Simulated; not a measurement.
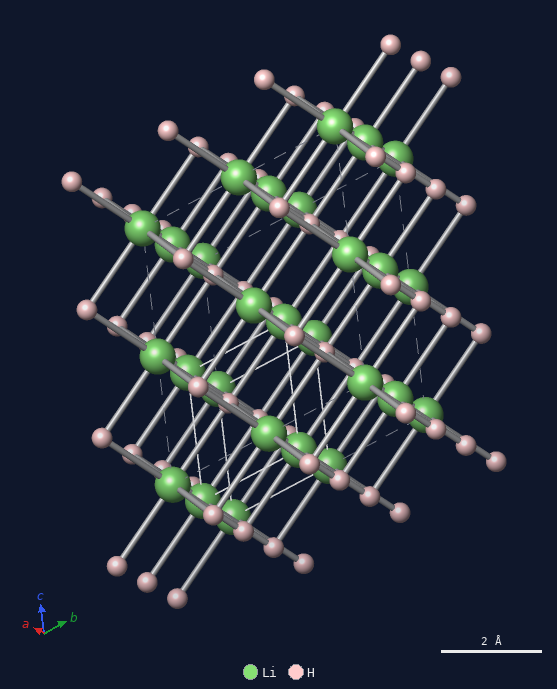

An orthographic ball-and-stick view of the structure, from a general direction. Solid lines give the simulation cell, repeated here 2×2×2 times. Some neighbours outside the box are added.

The run was set up as follows:
```yaml
crystal:
  lattice:
    - [0.0, 1.9899937228, 1.9899937228]
    - [1.9899937228, 0.0, 1.9899937228]
    - [1.9899937228, 1.9899937228, 0.0]
  atoms:
    - { symbol: Li, position: [0.0, 0.0, 0.0] }
    - { symbol: H, position: [0.5, 0.5, 0.5] }
kpoints:
  mp_grid: { grid: [10, 10, 10] }
hamiltonian:
  xc: pbesol
scf:
  occupations: { method: fixed }
phonons:
  method: dfpt
  dielectric: true
  qpoints: [[0, 0, 0]]
  rigid_motions: translations
```
Run as:
```sh
dft run input.yaml --threads 2 --pin off --max-ram 29491MiB --backend cpu --events-out ev --progress --plain --runs-dir out
```

All computed values are from DFT, PBEsol, plane waves, PAW. Settings: a 420 eV plane-wave basis, a 10×10×10 mesh of k-points, no spin polarisation.

**How large a gap does the method give, if there is one?**

A semiconductor at this level, with a gap of 2.73 eV, direct.

**How strongly do the electrons screen (ε∞)?**

ε∞ averages 4.7.

Starting structure: a structure listed in the Materials Project. Earlier steps of the study may have refined or changed the cell and positions. It was run through an electronic-structure code as a DFT input.

Run time: the PBEsol phonon run behind this took 4.8 s (wall time) on 2 threads of AMD EPYC 7R13 (Zen 3), with a peak memory of 0.52 GiB. The host was shared with other jobs. The program was a development build.
